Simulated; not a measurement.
# TlCl (Pm-3m): Grüneisen parameters

Does TlCl (Pm-3m) expand much on heating, by its phonons?

Calculated with an electronic-structure code; DFT LDA, scalar-relativistic, plane waves, PAW; PAW set soft_1.

The database entry behind the starting cell differs from later determinations by our own check (0.1 to 0.3 % short, probably kX units), so it need not match the best structure at ambient conditions.

### 1. The starting structure

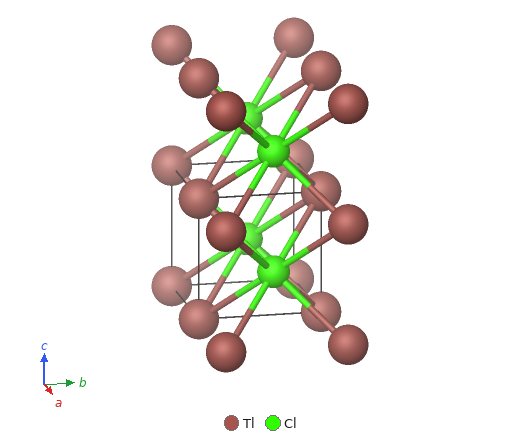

The starting structure, seen slightly off an axis (thallium brown, chlorine green). 2×1×2 cells are drawn. Some periodic images of atoms are drawn too.

### 2. The dispersion

The cell comes from relaxations at this level that are not shown. Stability and thermal properties need the whole zone. Linear response on a 4×4×4 q mesh gives force constants as far as a supercell of that size would, and the tensors from the zone-centre run are typed in so that the long-range dipole term is interpolated apart.

input.yaml reads:

```yaml
crystal:
  lattice:
    - [3.6940908888, 0.0, 0.0]
    - [0.0, 3.6940908888, 0.0]
    - [0.0, 0.0, 3.6940908888]
  atoms:
    - { symbol: Tl, position: [0.0, 0.0, 0.0] }
    - { symbol: Cl, position: [0.5, 0.5, 0.5] }
kpoints:
  mp_grid: { grid: [12, 12, 12] }
hamiltonian:
  xc: lda
  pseudopotentials: { kind: paw, paw: { folder: soft_1 }, xc_functional: pbe }
scf:
  occupations: { method: fixed }
output:
  eigenvalues: true
phonons:
  method: dfpt
  qmesh: [4, 4, 4]
  temperatures: { t_max: 1000, t_step: 50 }
  qpath:
    path:
      - [[0.0, 0.0, 0.0], [0.0, 0.5, 0.0], [0.5, 0.5, 0.0], [0.0, 0.0, 0.0], [0.5, 0.5, 0.5], [0.0, 0.5, 0.0]]
      - [[0.5, 0.5, 0.5], [0.5, 0.5, 0.0]]
    npoints: 10
  non_analytic_term:
    high_frequency_dielectric_tensor: [[6.3318, 0.0, 0.0], [0.0, 6.3318, 0.0], [0.0, 0.0, 6.3318]]
    born_effective_charges:
      - { species: Tl, tensor: [[2.1711, 0.0, 0.0], [0.0, 2.1711, 0.0], [0.0, 0.0, 2.1711]] }
      - { species: Cl, tensor: [[-2.1711, 0.0, 0.0], [0.0, -2.1711, 0.0], [0.0, 0.0, -2.1711]] }
    source: "zone-centre run at this cell"
```

Started as:

```
$ dft run input.yaml --threads 4 --pin off --max-ram 10240MiB --backend cpu --events-out ev --progress --plain --runs-dir out
```

Numbers of over 12 decimals in the logs are rounded to 6 here.

The log of the run:

```text
Engine: dft, aarch64-unknown-linux-gnu
Pseudopotentials: kind: paw
Pseudopotential: Tl, paw, valence charge 13, recommended cutoff 420 eV (normal), soft_1/Tl.paw
Pseudopotential: Cl, paw, valence charge 7, recommended cutoff 420 eV (normal), soft_1/Cl.paw
Functional definition: SPW92
  exchange = slater_x
  correlation = pw_c
Crystal: 2 atoms, lattice volume = 50.411 Å³
Basis set: ecut = 420 eV, 1021 PW (Γ), exchange–correlation on 50×50×50 points (8 copies of the dense FFT grid, shifted against one another)
Bands: 14, of which v1, the nominal top of the filled ones, is band 10 counted from 1 (9 counted from 0)
Symmetry: 48 space group operations
k-points: 84 of 1728
Non-local potential: Tl, projectors of the file, l = 0: 2, l = 1: 2, l = 2: 2, l = 3: 1
Non-local potential: Cl, projectors of the file, l = 0: 2, l = 1: 2, l = 2: 1
PAW form: soft (Blöchl's): semilocal exchange-correlation on the pseudo side does not see the compensation charge
PAW frozen core: Tl, regenerated for the run's functional, and the local potential with it (the file was generated under x = pbe(κ = 0.804, μ = 0.219515), c = pbe(β = 0.066725))
PAW frozen core: Cl, regenerated for the run's functional, and the local potential with it (the file was generated under x = pbe(κ = 0.804, μ = 0.219515), c = pbe(β = 0.066725))
PAW one-centre angular grid: Tl, 590 points (default); XC on 64 Gauss nodes
PAW one-centre angular grid: Cl, 110 points (default); XC on 64 Gauss nodes
Initial density: superposition of atomic densities (chi_scale 0.1, normalization cell, long waves kept (reshape's long-wave potential 0.00 eV rms))
Initial wavefunctions: pseudopotential atomic-orbital guess
Functional: x = slater, c = lda
SCF iter   1: F=—  HF=-12194.737954 eV  |F-HF|=—  |Δ(HF+E_count)|=         —  Δρ=4.48e-2  dr2=1.97e0  ethr=3.10e-3  ⟨swp⟩=4.1  Hψ=5653  notcnv=0  defer=124
preconditioner: auto → none  [insulator: Δε(μ)=0.875 eV  Ē_g=14.105 eV  n_scr=6 (ndim 8)  ℏωp=23.4 eV  f_vac=0.000  ε∞_Penn≈3.7]
SCF iter   2: F=—  HF=-12194.165123 eV  |F-HF|=—  |Δ(HF+E_count)|=   5.73e-1  Δρ=1.95e-2  dr2=2.91e-1  ethr=3.10e-3  ⟨swp⟩=3.0  Hψ=3152  notcnv=0  defer=136
SCF iter   3: F=—  HF=-12194.064977 eV  |F-HF|=—  |Δ(HF+E_count)|=   1.00e-1  Δρ=4.40e-3  dr2=6.38e-3  ethr=1.45e-3  ⟨swp⟩=2.2  Hψ=2329  notcnv=0  defer=165
SCF iter   4: F=—  HF=-12194.063635 eV  |F-HF|=—  |Δ(HF+E_count)|=   1.34e-3  Δρ=9.29e-4  dr2=3.74e-4  ethr=3.19e-5  ⟨swp⟩=2.1  Hψ=2175  notcnv=0  defer=162
SCF iter   5: F=—  HF=-12194.063589 eV  |F-HF|=—  |Δ(HF+E_count)|=   4.68e-5  Δρ=5.57e-5  dr2=2.19e-6  ethr=1.87e-6  ⟨swp⟩=2.6  Hψ=2018  notcnv=0  defer=162
SCF iter   6: F=—  HF=-12194.063581 eV  |F-HF|=—  |Δ(HF+E_count)|=   7.20e-6  Δρ=1.61e-5  dr2=1.53e-7  ethr=1.10e-8  ⟨swp⟩=2.0  Hψ=2010  notcnv=0  defer=64
SCF iter   7: F=—  HF=-12194.063581 eV  |F-HF|=—  |Δ(HF+E_count)|=   3.48e-8  Δρ=1.79e-6  dr2=2.75e-9  ethr=7.66e-10  ⟨swp⟩=2.7  Hψ=1878  notcnv=0  defer=62
SCF iter   8: F=—  HF=-12194.063581 eV  |F-HF|=—  |Δ(HF+E_count)|=   1.11e-9  Δρ=1.76e-7  dr2=2.81e-11  ethr=1.38e-11  ⟨swp⟩=2.0  Hψ=1570  notcnv=0  defer=62
SCF iter   9: F=-12194.063581 eV  HF=-12194.063581 eV  |F-HF|=5.46e-12  |Δ(HF+E_count)|=  1.09e-11  Δρ=2.90e-8  dr2=7.53e-13  ethr=1.00e-12  ⟨swp⟩=8.7  Hψ=7620  notcnv=0
SCF 1 converged in 9 iterations: F = -12194.063581 eV  dr2 = 7.53e-13
  greatest PAW one-centre occupation: 0.967 electrons in one spin orbital (limit 2), on the Tl atom at site 0 (counted from 0), in its partial waves of l = 2
NSCF: frozen V_eff on 84 k-points
NSCF: frozen V_eff on 196 k-points
DFPT response loops at q = (0, 0, 0) (fractional): preconditioner auto → none (the input reference at scf.mixing.eps_inf says where Resta's filter doesn't serve); β = 0.50; Broyden in place of MSR1
NSCF: frozen V_eff on 1176 k-points
DFPT response loops at q = (0, 0, 0.25) (fractional): preconditioner auto → Resta (q_TF=auto, 2.339 Å⁻¹)  ε∞=6.2 (no band partly filled); β = 1.00, the filter's whole step (`scf.mixing.beta` (0.50) is not read by the response loops at its default; to damp them type it under 1.00, their step now; it binds the ground state too); Broyden in place of MSR1
NSCF: frozen V_eff on 686 k-points
DFPT response loops at q = (0, 0, -0.5) (fractional): mixed as the last ones told, above
NSCF: frozen V_eff on 2016 k-points
DFPT response loops at q = (0, 0.25, 0.25) (fractional): mixed as the last ones told, above
NSCF: frozen V_eff on 1176 k-points
DFPT response loops at q = (0, 0.25, -0.5) (fractional): mixed as the last ones told, above
NSCF: frozen V_eff on 686 k-points
DFPT response loops at q = (0, -0.5, -0.5) (fractional): mixed as the last ones told, above
NSCF: frozen V_eff on 1872 k-points
DFPT response loops at q = (0.25, 0.25, 0.25) (fractional): mixed as the last ones told, above
NSCF: frozen V_eff on 2016 k-points
DFPT response loops at q = (0.25, 0.25, -0.5) (fractional): mixed as the last ones told, above
NSCF: frozen V_eff on 1176 k-points
DFPT response loops at q = (0.25, -0.5, -0.5) (fractional): mixed as the last ones told, above
NSCF: frozen V_eff on 392 k-points
DFPT response loops at q = (-0.5, -0.5, -0.5) (fractional): preconditioner auto → none (the input reference at scf.mixing.eps_inf says where Resta's filter doesn't serve); β = 0.50; Broyden in place of MSR1
SCF converged after 9 iterations
Free energy (F): -12194.063581 eV
Harris-Foulkes:  -12194.063581 eV  (|F-HF|=5.46e-12)
Internal energy: -12194.063581 eV  (E = F + TS)
E sigma→0 (E₀):  -12194.063581 eV
Fermi energy:    6.624362 eV
--- Per-component energies (eV) ---
  E_band       = -17.568874
  E_kinetic    = 418.521686
  E_local      = -1040.361431  (includes V_loc(G=0)·N_el)
  E_nonlocal   = 352.749573
  E_hartree    = 368.448388
  E_xc         = -292.159115
  E_vxc        = -241.525031  (∫ρ·V_xc dr)
  E_paw        = -10511.325863  (= ΣΔE_a)
  E_vpaw       = -243.850529  (= ΣTr[D̂ρ^β])
  E_aug_tail   = 0.000076  (compensation charges beyond the density's cutoff)
  E_ewald      = -1489.985946
  E_core_change = 0.049051  (= ΣΔE_core)
  E_smearing   = -0.000000  (= −TS)
  E_closure    = 0.000000  (closes the sum)
  Σ components = -12194.063581   (vs F -12194.063581, Δ=0.00e0)
--- Band table (eV; the first three rows and the last of 84) ---
  k-point 0: bands = [... 6 lower, 1.6211, 4.5515, 4.5515, 4.5515, 13.9059, 13.9059, 14.7007, 14.7007]
  k-point 1: bands = [... 6 lower, 1.5127, 4.5872, 4.5872, 4.6393, 13.3276, 13.9430, 14.5759, 14.5759]
  k-point 2: bands = [... 6 lower, 1.2368, 4.6868, 4.6868, 4.8832, 12.2009, 14.0502, 14.2412, 14.2412]
  k-point 83: bands = [... 6 lower, 4.0340, 4.0340, 4.0340, 4.4174, 8.4804, 8.4804, 8.4804, 19.8525]
--- Phonons (Γ-DFPT): 2 representative perturbations + reference (Σ response iterations 6) ---
  ASR residual: 1.156e-5 → 0.000e0 eV/Å²; symmetrization residual: 4.474e-7 eV/Å²
  ASR residual per site (eV/Å²): 1.16e-5 1.12e-5
  Γ frequencies (cm⁻¹): 0.00 0.00 0.00 64.07 64.07 64.07
--- Phonons (arbitrary-q DFPT): 10 irreducible q on the 4×4×4 mesh ---
  q = [0.0000, 0.0000, 0.0000] (star 1, of the zone-centre solve; hermiticity 1.96e-6, symmetrization 5.66e-12): -0.00 0.00 0.00 64.07 64.07 64.07
  q = [0.0000, 0.0000, 0.2500] (star 6, 4 solved perturbations in 1848 linear systems a pass and spin channel, the states on 588 of 1728 k-point pairs; hermiticity 1.74e-6, symmetrization 6.27e-13): 19.04 19.04 52.91 86.89 86.89 173.78
  q = [0.0000, 0.0000, -0.5000] (star 3, 4 solved perturbations in 1078 linear systems a pass and spin channel, the states on 343 of 1728 k-point pairs; hermiticity 4.95e-14, symmetrization 1.28e-12): 20.82 20.82 74.39 104.64 104.64 176.57
  q = [0.0000, 0.2500, 0.2500] (star 12, 4 solved perturbations in 3108 linear systems a pass and spin channel, the states on 1008 of 1728 k-point pairs; hermiticity 1.81e-6, symmetrization 3.27e-13): 18.75 32.86 59.48 86.08 91.24 154.85
  q = [0.0000, 0.2500, -0.5000] (star 12, 6 solved perturbations on 588 of 1728 k-point pairs; hermiticity 1.71e-6, symmetrization 1.12e-13): 17.40 38.60 59.01 96.20 106.95 144.79
  q = [0.0000, -0.5000, -0.5000] (star 3, 4 solved perturbations in 1078 linear systems a pass and spin channel, the states on 343 of 1728 k-point pairs; hermiticity 8.60e-6, symmetrization 2.02e-13): 12.92 42.67 42.67 86.04 98.60 98.60
  q = [0.2500, 0.2500, 0.2500] (star 8, 2 solved perturbations on 936 of 1728 k-point pairs; hermiticity 1.66e-6, symmetrization 2.12e-12): 36.59 36.59 54.77 111.95 111.95 130.68
  q = [0.2500, 0.2500, -0.5000] (star 12, 4 solved perturbations in 3108 linear systems a pass and spin channel, the states on 1008 of 1728 k-point pairs; hermiticity 4.02e-6, symmetrization 1.38e-13): 37.02 38.35 53.74 93.74 131.98 132.23
  q = [0.2500, -0.5000, -0.5000] (star 6, 4 solved perturbations in 1848 linear systems a pass and spin channel, the states on 588 of 1728 k-point pairs; hermiticity 9.53e-6, symmetrization 6.52e-13): 36.62 47.27 47.27 126.26 127.68 127.68
  q = [-0.5000, -0.5000, -0.5000] (star 1, 2 solved perturbations on 196 of 1728 k-point pairs; hermiticity 9.49e-14, symmetrization 5.86e-12): 48.17 48.17 48.17 149.08 149.08 149.08
  sum rule: each row above includes the acoustic sum rule's correction from the zone centre's row sums; it moved no ω² by more than (0.29 cm⁻¹)²
  mesh force constants: q→R imaginary residual 1.58e-18; ASR residual 1.156e-5 → 0.000e0 eV/Å²; symmetrization residual 1.110e-15 eV/Å²
  interpolated dispersion: 63 rows × 6 modes
  density of states and harmonic sums: on the 20×20×20 q-mesh, interpolated from the force constants of a 4×4×4 supercell (with the dipole–dipole term of supplied tensors)
  largest difference from the sums on the solved wave vectors: F 1.04e-2 eV, S 1.44e-5 and C_V 4.00e-6 eV/K
  zero-point energy: 0.028964 eV/cell   skipped modes (ω ≤ 0): 3   left out of the sums: 6.25e-5 of the cell's modes: C_V's classical limit lies that fraction below 3 k_B per atom; for a crystal, a wire or a layer, F and S can be off by more, and a phonons.interpolated_qmesh denser along its periods is the remedy for the sampling
```

Run time: 3.5 min. Hardware: 4 threads of Arm Neoverse V2, shared host; peak memory 1.7 GiB.

Reading the cycles: dr2 is the Hartree energy of the density residual (eV), the measure of convergence; HF is the Harris–Foulkes estimate of the energy, which meets the free energy F at convergence.

Numbers from this step:

| Item | Value |
| --- | --- |
| gap on the k-mesh | 1.576 eV |
| volume per atom | 25.21 Å³ |
| sum-rule residual before enforcement | 1.16e-5 eV/Å² |
| lowest frequency on the path | 0 cm⁻¹ |
| point group | m-3m |
| highest frequency on the path or at a solved wavevector | 176.6 cm⁻¹ |
| mean frequency | 77.9 cm⁻¹ |
| Debye temperature (second moment) | 166 K |
| logarithmic mean frequency | 64.2 cm⁻¹ |
| highest optical mode at the zone centre (no LO-TO term) | 64.07 cm⁻¹ |
| lowest optical zone-centre mode | 64.07 cm⁻¹ |
| lowest mode on the q mesh (acoustic modes at Γ apart) | 12.92 cm⁻¹ |
| zero-point energy per atom | 14.48 meV |
| heat capacity at 300 K | 24.57 J/(mol atoms K) |
| vibrational entropy at 300 K | 54.53 J/(mol atoms K) |

Frequencies (cm⁻¹) solved at each irreducible wavevector; negative means imaginary. Frequencies by wavevector, by row:

```tsv
q in reciprocal lattice units	star	mode 1	mode 2	mode 3	mode 4	mode 5	mode 6
0 0 0	1	0	0	0	64.1	64.1	64.1
0 0 0.25	6	19	19	52.9	86.9	86.9	173.8
0 0 -0.5	3	20.8	20.8	74.4	104.6	104.6	176.6
0 0.25 0.25	12	18.8	32.9	59.5	86.1	91.2	154.8
0 0.25 -0.5	12	17.4	38.6	59	96.2	107	144.8
0 -0.5 -0.5	3	12.9	42.7	42.7	86	98.6	98.6
0.25 0.25 0.25	8	36.6	36.6	54.8	112	112	130.7
0.25 0.25 -0.5	12	37	38.4	53.7	93.7	132	132.2
0.25 -0.5 -0.5	6	36.6	47.3	47.3	126.3	127.7	127.7
-0.5 -0.5 -0.5	1	48.2	48.2	48.2	149.1	149.1	149.1
```

Symmetry leaves 10 wavevectors to solve. The lowest mode among them, the acoustic zeros apart, lies at q = (0, -0.5, -0.5) and is real, 12.9 cm⁻¹.

### 3. Relaxing at another volume, volume ratio 0.97

The volume is scaled by 0.97 and held; symmetry leaves nothing to relax, so this is a single point. The modes can then be followed against volume.

input.yaml, the sections that differ from step 2:

```yaml
crystal:
  lattice:
    - [3.6567742881, 0.0, 0.0]
    - [0.0, 3.6567742881, 0.0]
    - [0.0, 0.0, 3.6567742881]
  atoms:
    - { symbol: Tl, position: [0.0, 0.0, 0.0] }
    - { symbol: Cl, position: [0.5, 0.5, 0.5] }
output:
  forces: true
  stress: true
  eigenvalues: true
# kpoints, hamiltonian, scf: as in step 2
# phonons: removed
```

The log of the run:

```text
[...]
Crystal: 2 atoms, lattice volume = 48.898 Å³
Basis set: ecut = 420 eV, 949 PW (Γ)
Bands: 14, of which v1, the nominal top of the filled ones, is band 10 counted from 1 (9 counted from 0)
Symmetry: 48 space group operations
[...]
k-points: 84 of 1728
[...]
P = ⅓ Tr σ = 1.2327 GPa (12.327 kbar)
--- Band table (eV; the first three rows and the last of 84) ---
  k-point 0: bands = [... 6 lower, 2.0272, 4.8763, 4.8763, 4.8763, 14.2980, 14.2980, 15.3098, 15.3098]
  k-point 1: bands = [... 6 lower, 1.9025, 4.9144, 4.9144, 4.9775, 13.8065, 14.3329, 15.1716, 15.1716]
  k-point 2: bands = [... 6 lower, 1.5905, 5.0208, 5.0208, 5.2506, 12.7145, 14.4343, 14.8040, 14.8040]
  k-point 83: bands = [... 6 lower, 4.3584, 4.3584, 4.3584, 4.9275, 8.8235, 8.8235, 8.8235, 20.5249]
[key lines of the parts left out:]
SCF converged after 7 iterations
Free energy (F): -12194.057961 eV
Fermi energy:    7.120873 eV
```

Elapsed: 0.93 s, on 4 threads; peak memory 0.34 GiB; 3.1 s of CPU time.

Numbers from this step:

- pressure: 1.233 GPa
- gap on the k-mesh: 1.487 eV
- volume per atom: 24.45 Å³
- direct gap on mesh: 1.487 eV

At this level the gap is 1.49 eV on the k-mesh of the self-consistent run, which can miss the band edges.

(Continued in part 2 of 2.)

[Logs are printed without paths, hosts, clocks, repeated set-up lines and the standing remarks that a program may print on its own settings, such as how far it seeks lower states.]

[Hosts, paths, dates, database ids (printed as entryN), source tags and the programs' standing remarks are cut or masked in the printed files.]
